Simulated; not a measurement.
**CaPb: two normal modes frozen in**

A grid of calculations on CaPb (P4/mmm, No. 123; 2 atoms in the cell), to see where the energy is lowest and how it rises around there.

Computed with an electronic-structure code (DFT LDA, scalar-relativistic, plane waves, PAW, unless a step's input says otherwise).

2 further runs of the same task are left out: 1 that didn't finish, 1 set aside as unsound or not needed.

### 1 The structure to begin with

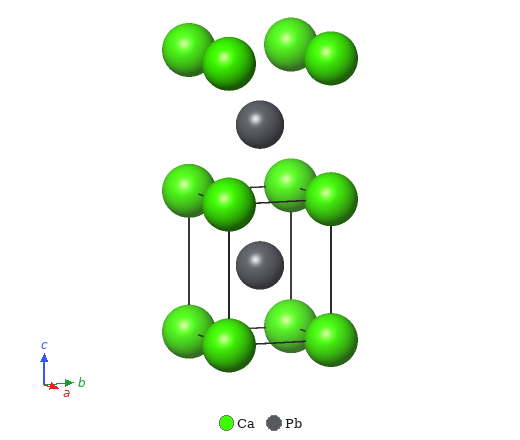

The starting structure, seen slightly off an axis (calcium green, lead dark grey). 1×1×2 cells are drawn. Atoms on the faces are drawn again on the opposite ones.

As a file:

```
CELL_PARAMETERS angstrom
3.56664 0.00000 0.00000
0.00000 3.56664 0.00000
0.00000 0.00000 4.62751
ATOMIC_POSITIONS crystal
Ca 0.00000 0.00000 0.00000
Pb 0.50000 0.50000 0.50000
```

The structure comes from the Materials Project (structure only).

### 2 Probe: one point at the start

Contents of input.yaml:

```yaml
crystal:
  lattice:
    - [3.5666355947, 0.0, 0.0]
    - [0.0, 3.5666355947, 0.0]
    - [0.0, 0.0, 4.62751189]
  atoms:
    - { symbol: Ca, position: [0.0, 0.0, 0.0] }
    - { symbol: Pb, position: [0.5, 0.5, 0.5] }
basis:
  ecutwfc: 420
kpoints:
  mp_grid: { grid: [6, 6, 4] }
hamiltonian:
  xc: lda
scf:
  occupations: { method: gaussian, width: 0.1 }
output:
  forces: true
  stress: true
  eigenvalues: true
```

The run is started by

```
$ dft run input.yaml --threads 1 --pin off --max-ram 2048MiB --backend cpu --events-out ev --progress --plain --runs-dir out
```

Log (excerpt; [...] marks lines left out):

```text
Warning: RAYON_NUM_THREADS=1 ignored (pool sized by the plan → 1); use --threads N
[...]
Pseudopotentials: kind: paw
Pseudopotential: Ca, paw, valence charge 10, recommended cutoff 420 eV (normal), Ca.paw
Pseudopotential: Pb, paw, valence charge 14, recommended cutoff 420 eV (normal), Pb.paw
Functional definition: SPW92
[...]
Crystal: 2 atoms, lattice volume = 58.866 Å³
Basis set: ecut = 420 eV, 1171 PW (Γ)
Bands: 16, of which v1, the nominal top of the filled ones, is band 12 counted from 1 (11 counted from 0)
Symmetry: 16 space group operations
Space group: P4/mmm (ITA 123), of the structure as read, at distance tolerance 3.9e-5 Å
k-points: 30 of 144
[...]
SCF converged after 7 iterations
Free energy (F): -13376.195096 eV
[...]
E sigma→0 (E₀):  -13376.192554 eV
Entropy (-TS):   -0.005084 eV (-2.542 meV/atom)
Fermi energy:    9.383376 eV
[...]
--- Forces (eV/Å), atoms counted from 1 ---
  atom   1  Ca    -0.00000000     0.00000000     0.00000000
  atom   2  Pb     0.00000000    -0.00000000     0.00000000
[...]
--- Stress (GPa, compression-positive) ---
       -3.036011       0.000000       0.000000
        0.000000      -3.036011       0.000000
        0.000000       0.000000      -1.960326
  P = ⅓ Tr σ = -2.6774 GPa (-26.774 kbar)
--- Band table (eV; the first three rows and the last of 30) ---
  k-point 0: bands = ["-31.9531", "-13.1981", "-13.1350", "-13.1350", "-7.4739", "-7.2908", "-7.2451", "-7.2238", "-7.2238", "-0.8148", "8.5585", "9.1426", "10.3198", "12.5042", "12.5042", "12.8787"]
[...]
```

Wall time 1.4 s (1 thread of Arm Neoverse V2, shared host); peak memory 0.3 GiB.

Read-out: pressure -2.7 GPa, largest force 0.00 eV/Å, gap on this mesh none (metal). By this gap the next run takes a mesh of 12×12×10.

### 3 Full relaxation

Changes to input.yaml since step 2:

```diff
@@ -11,3 +11,3 @@
 kpoints:
-  mp_grid: { grid: [6, 6, 4] }
+  mp_grid: { grid: [12, 12, 10] }
 hamiltonian:
@@ -20 +20,10 @@
   eigenvalues: true
+  write_density: true
+  write_potential: true
+  elf: true
+  volumetric_format: npy
+relax:
+  adjacent_minimum: "off"
+  f_tol: 0.005
+  max_steps: 80
+  cell: { stress_tol: 0.05 }
```

The run is started by

```
$ dft run input.yaml --threads 1 --pin off --max-ram 2048MiB --backend cpu --events-out ev --progress --plain --runs-dir out
```

Log:

```text
Warning: RAYON_NUM_THREADS=1 ignored (pool sized by the plan → 1); use --threads N
Engine: dft, aarch64-unknown-linux-gnu
[... 4 set-up lines as earlier in the session ...]
  exchange = slater_x
  correlation = pw_c
Crystal: 2 atoms, lattice volume = 58.866 Å³
Basis set: ecut = 420 eV, 1171 PW (Γ)
Bands: 16, of which v1, the nominal top of the filled ones, is band 12 counted from 1 (11 counted from 0)
[... 2 set-up lines as earlier in the session ...]
k-points: 168 of 1440
Non-local potential: Ca, projectors of the file, l = 0: 3, l = 1: 2, l = 2: 2
Non-local potential: Pb, projectors of the file, l = 0: 2, l = 1: 2, l = 2: 2, l = 3: 2
PAW form: soft (Blöchl's): semilocal exchange-correlation on the pseudo side does not see the compensation charge
PAW frozen core: Ca, regenerated for the run's functional, and the local potential with it (the file was generated under x = pbe(κ = 0.804, μ = 0.2195149727645171), c = pbe(β = 0.06672455060314922))
PAW frozen core: Pb, regenerated for the run's functional, and the local potential with it (the file was generated under x = pbe(κ = 0.804, μ = 0.2195149727645171), c = pbe(β = 0.06672455060314922))
PAW one-centre angular grid: Ca, 110 points (default); XC on 64 Gauss nodes
PAW one-centre angular grid: Pb, 590 points (default); XC on 64 Gauss nodes
Initial density: superposition of atomic densities (neutral atoms: chi_scale 0, normalization atom), corrected by the library's trained network
Initial wavefunctions: pseudopotential atomic-orbital guess
Functional: x = slater, c = lda
SCF iter   1: F=—  HF=-13376.200556 eV  |F-HF|=—  |Δ(HF+E_count)|=         —  Δρ=5.13e-3  dr2=9.48e-3  ethr=1.77e-3  ⟨swp⟩=7.3  Hψ=16836  notcnv=0
preconditioner: auto → Kerker (q_TF=auto, 2.349 Å⁻¹)  [metal: Δε(μ)=0.037 eV  Ē_g=16.938 eV  σ=0.100 eV  W_gap=0.21  n_scr=14 (ndim 8)  ℏωp=22.7 eV  f_vac=0.000  D(μ)=0.61/eV (n_scr^D=2)]
SCF iter   2: F=—  HF=-13376.199371 eV  |F-HF|=—  |Δ(HF+E_count)|=   1.19e-3  Δρ=2.59e-3  dr2=2.33e-3  ethr=3.95e-5  ⟨swp⟩=1.4  Hψ=4570  notcnv=0
SCF iter   3: F=—  HF=-13376.198772 eV  |F-HF|=—  |Δ(HF+E_count)|=   5.99e-4  Δρ=3.95e-4  dr2=1.32e-4  ethr=9.72e-6  ⟨swp⟩=2.9  Hψ=4671  notcnv=0
SCF iter   4: F=—  HF=-13376.198747 eV  |F-HF|=—  |Δ(HF+E_count)|=   2.56e-5  Δρ=1.13e-4  dr2=2.28e-5  ethr=5.51e-7  ⟨swp⟩=2.0  Hψ=3154  notcnv=0
SCF iter   5: F=—  HF=-13376.198741 eV  |F-HF|=—  |Δ(HF+E_count)|=   6.15e-6  Δρ=4.97e-5  dr2=5.12e-6  ethr=9.49e-8  ⟨swp⟩=1.6  Hψ=2806  notcnv=0
SCF iter   6: F=—  HF=-13376.198739 eV  |F-HF|=—  |Δ(HF+E_count)|=   1.43e-6  Δρ=1.47e-5  dr2=3.24e-7  ethr=2.13e-8  ⟨swp⟩=2.0  Hψ=3097  notcnv=0
SCF iter   7: F=-13376.198739 eV  HF=-13376.198739 eV  |F-HF|=5.36e-9  |Δ(HF+E_count)|=   8.80e-8  Δρ=4.88e-6  dr2=1.20e-8  ethr=4.17e-10  ⟨swp⟩=9.5  Hψ=18730  notcnv=0
SCF 1 converged in 7 iterations: F = -13376.198739 eV  dr2 = 1.20e-8
  Residual-converged pass: ⟨swp⟩=1.0  Hψ=3366  notcnv=0  max |occ|·‖R‖ = 7.1e-9 eV (tolerance 1.0e-8 eV)  dr2=1.20e-8  dr2_onsite=3.68e-9  max |Δocc| = 2.6e-10
relax step   1: F+E_penalty+E_count = -13376.19873909 eV  Δ(F+E_penalty+E_count) = +0.000e0 eV  max|allowed force component| = 3.195e-29 eV/Å  Δτ_max = 0.0000 Å  P = -2.896 GPa  Ω = 58.866 Å³  (7 SCF iters, dr2 threshold 1.00e-7 eV, accepted)
Crystal: 2 atoms, lattice volume = 54.769 Å³
Basis set: ecut = 420 eV, 1035 PW (Γ)
Initial density: handed on by an earlier stage of this run
Initial wavefunctions: those handed on with the density
iter 1 solved again at ethr=1.09e-4 eV; its pass at ethr=3.10e-3 eV (dr2=2.63e-2 eV) is discarded
SCF iter   1: F=—  HF=-13376.250346 eV  |F-HF|=—  |Δ(HF+E_count)|=         —  Δρ=3.97e-3  dr2=2.72e-2  ethr=1.09e-4  ⟨swp⟩=1.0  Hψ=19234  notcnv=0
preconditioner: auto → Kerker (q_TF=auto, 2.378 Å⁻¹)  [metal: Δε(μ)=0.022 eV  Ē_g=16.947 eV  σ=0.100 eV  W_gap=0.12  n_scr=14 (ndim 8)  ℏωp=23.5 eV  f_vac=0.000  D(μ)=0.72/eV (n_scr^D=2)]
SCF iter   2: F=—  HF=-13376.244004 eV  |F-HF|=—  |Δ(HF+E_count)|=   6.34e-3  Δρ=2.41e-3  dr2=1.00e-2  ethr=1.09e-4  ⟨swp⟩=2.0  Hψ=3125  notcnv=0
SCF iter   3: F=—  HF=-13376.240675 eV  |F-HF|=—  |Δ(HF+E_count)|=   3.33e-3  Δρ=5.03e-4  dr2=3.81e-4  ethr=4.17e-5  ⟨swp⟩=2.1  Hψ=3344  notcnv=0
SCF iter   4: F=—  HF=-13376.240573 eV  |F-HF|=—  |Δ(HF+E_count)|=   1.02e-4  Δρ=1.17e-4  dr2=1.50e-5  ethr=1.59e-6  ⟨swp⟩=2.0  Hψ=3147  notcnv=0
SCF iter   5: F=—  HF=-13376.240570 eV  |F-HF|=—  |Δ(HF+E_count)|=   3.00e-6  Δρ=2.73e-5  dr2=5.92e-7  ethr=6.25e-8  ⟨swp⟩=2.6  Hψ=3960  notcnv=0
SCF iter   6: F=-13376.240570 eV  HF=-13376.240570 eV  |F-HF|=1.26e-8  |Δ(HF+E_count)|=   1.29e-7  Δρ=7.29e-6  dr2=4.58e-8  ethr=8.33e-10  ⟨swp⟩=10.1  Hψ=19846  notcnv=0
SCF 2 converged in 6 iterations: F = -13376.240570 eV  dr2 = 4.58e-8
relax step   2: F+E_penalty+E_count = -13376.24056993 eV  Δ(F+E_penalty+E_count) = -4.183e-2 eV  max|allowed force component| = 6.360e-30 eV/Å  Δτ_max = 0.0000 Å  P = -0.190 GPa  Ω = 54.769 Å³  energy of the carried Pulay correction = +2.804e-4 eV  (6 SCF iters, dr2 threshold 2.00e-7 eV, accepted)
Crystal: 2 atoms, lattice volume = 54.453 Å³
iter 1 solved again at ethr=1.11e-6 eV; its pass at ethr=3.10e-3 eV (dr2=2.67e-4 eV) is discarded
SCF iter   1: F=—  HF=-13376.241642 eV  |F-HF|=—  |Δ(HF+E_count)|=         —  Δρ=4.72e-4  dr2=2.87e-4  ethr=1.11e-6  ⟨swp⟩=2.5  Hψ=20516  notcnv=0
preconditioner: auto → Kerker (q_TF=auto, 2.380 Å⁻¹)  [metal: Δε(μ)=0.032 eV  Ē_g=17.077 eV  σ=0.100 eV  W_gap=0.18  n_scr=14 (ndim 8)  ℏωp=23.6 eV  f_vac=0.000  D(μ)=0.63/eV (n_scr^D=2)]
SCF iter   2: F=—  HF=-13376.241583 eV  |F-HF|=—  |Δ(HF+E_count)|=   5.89e-5  Δρ=2.98e-4  dr2=1.19e-4  ethr=1.11e-6  ⟨swp⟩=1.3  Hψ=2785  notcnv=0
SCF iter   3: F=—  HF=-13376.241543 eV  |F-HF|=—  |Δ(HF+E_count)|=   3.94e-5  Δρ=4.13e-5  dr2=3.02e-6  ethr=4.96e-7  ⟨swp⟩=2.0  Hψ=3136  notcnv=0
SCF iter   4: F=—  HF=-13376.241543 eV  |F-HF|=—  |Δ(HF+E_count)|=   7.24e-7  Δρ=1.80e-5  dr2=2.67e-7  ethr=1.26e-8  ⟨swp⟩=2.4  Hψ=3728  notcnv=0
SCF iter   5: F=-13376.241542 eV  HF=-13376.241542 eV  |F-HF|=1.70e-9  |Δ(HF+E_count)|=   5.37e-8  Δρ=3.31e-6  dr2=5.59e-9  ethr=8.33e-10  ⟨swp⟩=8.9  Hψ=17140  notcnv=0
SCF 3 converged in 5 iterations: F = -13376.241542 eV  dr2 = 5.59e-9
relax step   3: F+E_penalty+E_count = -13376.24154245 eV  Δ(F+E_penalty+E_count) = -9.725e-4 eV  max|allowed force component| = 4.930e-32 eV/Å  Δτ_max = 0.0000 Å  P = +0.017 GPa  Ω = 54.453 Å³  energy of the carried Pulay correction = +3.035e-4 eV  (5 SCF iters, dr2 threshold 2.00e-7 eV, accepted)
Crystal: 2 atoms, lattice volume = 54.462 Å³
iter 1 solved again at ethr=5.22e-8 eV; its pass at ethr=3.10e-3 eV (dr2=1.25e-5 eV) is discarded
SCF iter   1: F=—  HF=-13376.241579 eV  |F-HF|=—  |Δ(HF+E_count)|=         —  Δρ=7.98e-5  dr2=3.25e-6  ethr=5.22e-8  ⟨swp⟩=3.1  Hψ=19918  notcnv=0
preconditioner: auto → Kerker (q_TF=auto, 2.380 Å⁻¹)  [metal: Δε(μ)=0.037 eV  Ē_g=17.087 eV  σ=0.100 eV  W_gap=0.20  n_scr=14 (ndim 8)  ℏωp=23.6 eV  f_vac=0.000  D(μ)=0.61/eV (n_scr^D=2)]
SCF iter   2: F=—  HF=-13376.241578 eV  |F-HF|=—  |Δ(HF+E_count)|=   7.10e-7  Δρ=4.75e-5  dr2=1.27e-6  ethr=1.35e-8  ⟨swp⟩=1.1  Hψ=2703  notcnv=0
SCF iter   3: F=-13376.241578 eV  HF=-13376.241578 eV  |F-HF|=1.37e-8  |Δ(HF+E_count)|=   4.55e-7  Δρ=4.75e-6  dr2=2.47e-8  ethr=1.12e-10  ⟨swp⟩=7.0  Hψ=17525  notcnv=0
SCF 4 converged in 3 iterations: F = -13376.241578 eV  dr2 = 2.47e-8
relax step   4: F+E_penalty+E_count = -13376.24157764 eV  Δ(F+E_penalty+E_count) = -3.519e-5 eV  max|allowed force component| = 6.311e-30 eV/Å  Δτ_max = 0.0000 Å  P = -0.002 GPa  Ω = 54.462 Å³  energy of the carried Pulay correction = +3.031e-4 eV  (3 SCF iters, dr2 threshold 2.68e-8 eV, accepted)
Initial wavefunctions: pseudopotential atomic-orbital guess (no wavefunctions were taken with the density)
iter 1 solved again at ethr=3.12e-7 eV; its pass at ethr=3.10e-3 eV (dr2=7.49e-5 eV) is discarded
SCF iter   1: F=—  HF=-13376.241327 eV  |F-HF|=—  |Δ(HF+E_count)|=         —  Δρ=7.27e-5  dr2=5.20e-7  ethr=3.12e-7  ⟨swp⟩=2.9  Hψ=23451  notcnv=0
SCF iter   2: F=—  HF=-13376.241328 eV  |F-HF|=—  |Δ(HF+E_count)|=   7.24e-7  Δρ=3.75e-5  dr2=1.33e-7  ethr=2.17e-9  ⟨swp⟩=2.0  Hψ=4139  notcnv=0
SCF iter   3: F=—  HF=-13376.241328 eV  |F-HF|=—  |Δ(HF+E_count)|=   8.47e-9  Δρ=4.38e-6  dr2=6.55e-9  ethr=5.56e-10  ⟨swp⟩=2.0  Hψ=3630  notcnv=0
SCF iter   4: F=—  HF=-13376.241328 eV  |F-HF|=—  |Δ(HF+E_count)|=   1.50e-9  Δρ=5.49e-7  dr2=4.34e-10  ethr=2.73e-11  ⟨swp⟩=2.1  Hψ=3286  notcnv=0
SCF iter   5: F=—  HF=-13376.241328 eV  |F-HF|=—  |Δ(HF+E_count)|=  9.46e-11  Δρ=1.80e-7  dr2=5.31e-11  ethr=1.81e-12  ⟨swp⟩=2.0  Hψ=3180  notcnv=0
SCF iter   6: F=-13376.241328 eV  HF=-13376.241328 eV  |F-HF|=7.28e-12  |Δ(HF+E_count)|=  1.64e-11  Δρ=5.50e-8  dr2=1.12e-12  ethr=1.00e-12  ⟨swp⟩=6.2  Hψ=12575  notcnv=0
SCF 5 converged in 6 iterations: F = -13376.241328 eV  dr2 = 1.12e-12
relax step   5: F+E_penalty+E_count = -13376.24132781 eV  Δ(F+E_penalty+E_count) = +2.498e-4 eV  max|allowed force component| = 6.311e-30 eV/Å  Δτ_max = 0.0000 Å  P = -0.006 GPa  Ω = 54.462 Å³  stress off target by 7.82e-3 GPa  SCF on the basis re-selected at this cell (its energy is not comparable with the rows above)  (6 SCF iters)
basis re-selected at this cell: Δ(F+E_penalty+E_count) = +2.498e-4 eV, ΔP = -0.004 GPa vs the last step (what re-selecting the basis moved, of the pressure what is left beyond the Pulay correction that the steps carried, after the strain that the cell walked since its last selection, with what the two solves' SCF thresholds leave and, on support functions, any second-order correction that the steps lacked; it is no measure of the basis error at this ecutwfc). This SCF's stress stands 7.82e-3 GPa from its target on what of the cell is left free (relax.cell.stress_tol is 5.00e-2 GPa) and its largest allowed force component is 6.31e-30 eV/Å (relax.f_tol is 5.00e-3 eV/Å): within both
SCF converged after 6 iterations
Free energy (F): -13376.241328 eV
Harris-Foulkes:  -13376.241328 eV  (|F-HF|=7.28e-12)
Internal energy: -13376.238257 eV  (E = F + TS)
E sigma→0 (E₀):  -13376.239792 eV
Entropy (-TS):   -0.003071 eV (-1.536 meV/atom)
Fermi energy:    10.208576 eV
--- Per-component energies (eV) ---
  E_band       = -161.077559
  E_kinetic    = 571.731266
  E_local      = -1704.146310  (includes V_loc(G=0)·N_el)
  E_nonlocal   = 420.602735
  E_hartree    = 631.488475
  E_xc         = -355.214849
  E_vxc        = -304.837860  (∫ρ·V_xc dr)
  E_paw        = -10921.570440  (= ΣΔE_a)
  E_vpaw       = -407.404393  (= ΣTr[D̂ρ^β])
  E_aug_tail   = 0.000043  (compensation charges beyond the density's cutoff)
  E_ewald      = -2019.334628
  E_core_change = 0.205452  (= ΣΔE_core)
  E_smearing   = -0.003071  (= −TS)
  E_closure    = 0.000000  (closes the sum)
  Σ components = -13376.241328   (vs F -13376.241328, Δ=0.00e0)
--- Forces (eV/Å), atoms counted from 1 ---
  atom   1  Ca     0.00000000     0.00000000     0.00000000
  atom   2  Pb     0.00000000    -0.00000000     0.00000000
  max |Σ_I F_I| component: 1.26e-29 eV/Å
--- Stress (GPa, compression-positive) ---
       -0.007824       0.000000       0.000000
        0.000000      -0.007824       0.000000
        0.000000       0.000000      -0.001739
  P = ⅓ Tr σ = -0.0058 GPa (-0.058 kbar)
--- Band table (eV; the first three rows and the last of 168) ---
  k-point 0: bands = ["-30.8143", "-12.0720", "-11.9891", "-11.9891", "-6.5942", "-6.3970", "-6.2963", "-6.2963", "-6.2937", "-0.1949", "9.4824", "10.0888", "11.2458", "13.7858", "13.7858", "14.0743"]
  k-point 1: bands = ["-30.8142", "-12.0755", "-11.9893", "-11.9893", "-6.5940", "-6.3944", "-6.2957", "-6.2957", "-6.2936", "-0.1416", "8.5816", "10.9186", "11.2501", "13.3203", "13.3203", "14.6414"]
  k-point 2: bands = ["-30.8140", "-12.0847", "-11.9897", "-11.9897", "-6.5935", "-6.3877", "-6.2943", "-6.2943", "-6.2934", "0.0061", "7.5112", "11.2617", "11.7685", "12.8510", "12.8510", "14.7846"]
  k-point 167: bands = ["-30.7665", "-12.2228", "-12.2228", "-12.0341", "-6.4867", "-6.3795", "-6.3795", "-6.2005", "-6.1495", "3.7659", "7.8233", "7.8233", "8.3273", "13.7013", "13.9066", "13.9066"]
--- Relaxed structure (4 steps of the walk, 4 accepted, 1 SCFs on fresh bases) ---
  F+E_penalty+E_count = -13376.24132781 eV   max|allowed force component| = 6.311e-30 eV/Å   (the final SCF, on the basis selected at the relaxed cell)
  cell:  # Å, volume = 54.4618 Å³
    - [3.4684021342423077, -3.7523483731880226e-34, 0.0]
    - [1.7437383616579636e-33, 3.4684021342423077, 0.0]
    - [0.0, 0.0, 4.52723851138035]
  atoms:
    - { symbol: Ca, position: [0.0, -1.687453320197223e-36, 0.0] }
    - { symbol: Pb, position: [0.5, 0.5, 0.5] }
```

Run time: 40 s. Hardware: 1 thread of Arm Neoverse V2, shared host; peak memory 0.42 GiB.

Step by step:

```
step  E - E(step 1) (eV/cell)  largest force component (eV/Å)  pressure (GPa)  volume (Å³)
   1                   0.0000                          0.0000           -2.90        58.87
   2                  -0.0418                          0.0000           -0.19        54.77
   3                  -0.0428                          0.0000            0.02        54.45
   4                  -0.0428                          0.0000            0.00        54.46
   5                  -0.0426                          0.0000           -0.01        54.46
```

Step 1 is the start. Step 5 repeats the geometry before it on a plane-wave basis chosen anew for that cell, so its energy need not be comparable with the rows above.

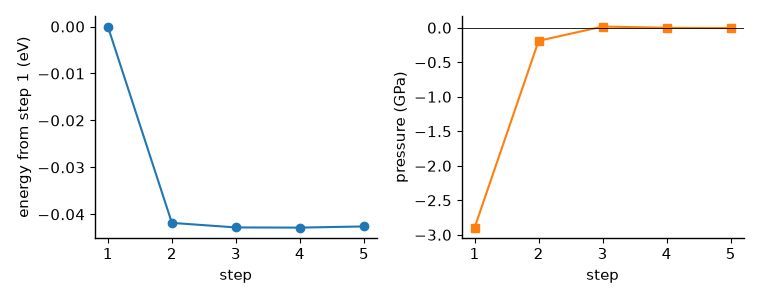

Energy and pressure along the relaxation.

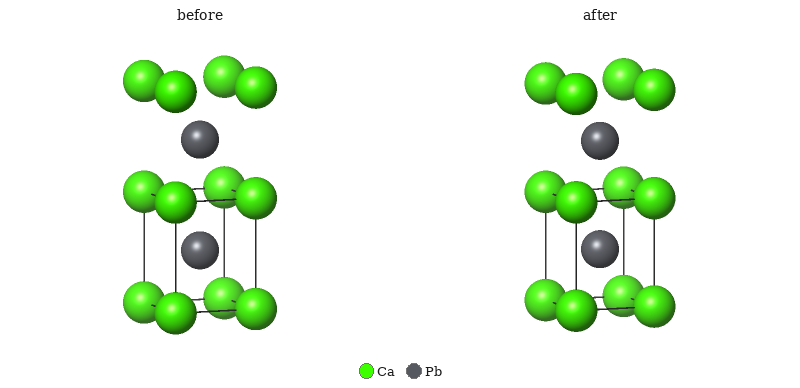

Before and after, at one scale.

|  | before | after | change |
| --- | --- | --- | --- |
| a (Å) | 3.567 | 3.468 | -2.8 % |
| b (Å) | 3.567 | 3.468 | -2.8 % |
| c (Å) | 4.628 | 4.527 | -2.2 % |
| volume (Å³/atom) | 29.43 | 27.23 | -7.5 % |
| shortest distance (Å) | 3.423 | 3.337 | -2.5 % |
| space group (0.01 Å) | P4/mmm | P4/mmm | same |

Forces and stress were held to the start's 16 operations: a distortion of lower symmetry was not tested.

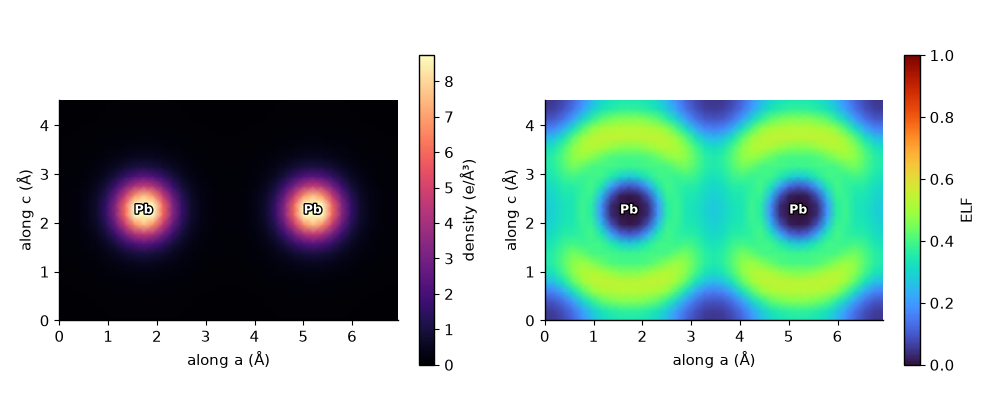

Density (left) and ELF (right) in a lattice plane of the grid's cell (edges 3.47 and 4.53 Å, at 0.500 of the third edge), which holds Pb. Only atoms in the plane are labelled; the density scale stops at 8.73 e/Å³. Both are smooth fields of the valence electrons: close to the nuclei they are not physical.

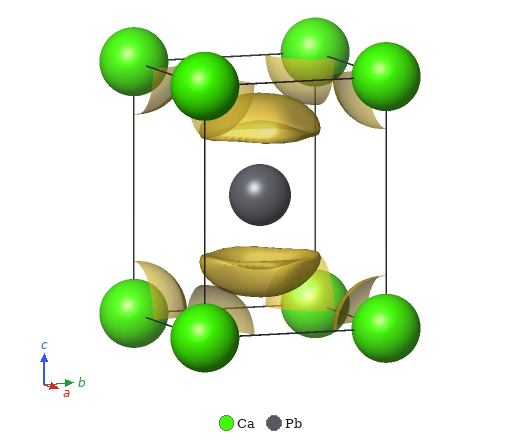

Surface of ELF = 0.48, drawn in one cell.

The highest ELF values outside the cores: 0.54 beside Pb, off the lines to its neighbours, 1.6 Å from Pb.

(Part 1 of 3 ends here.)
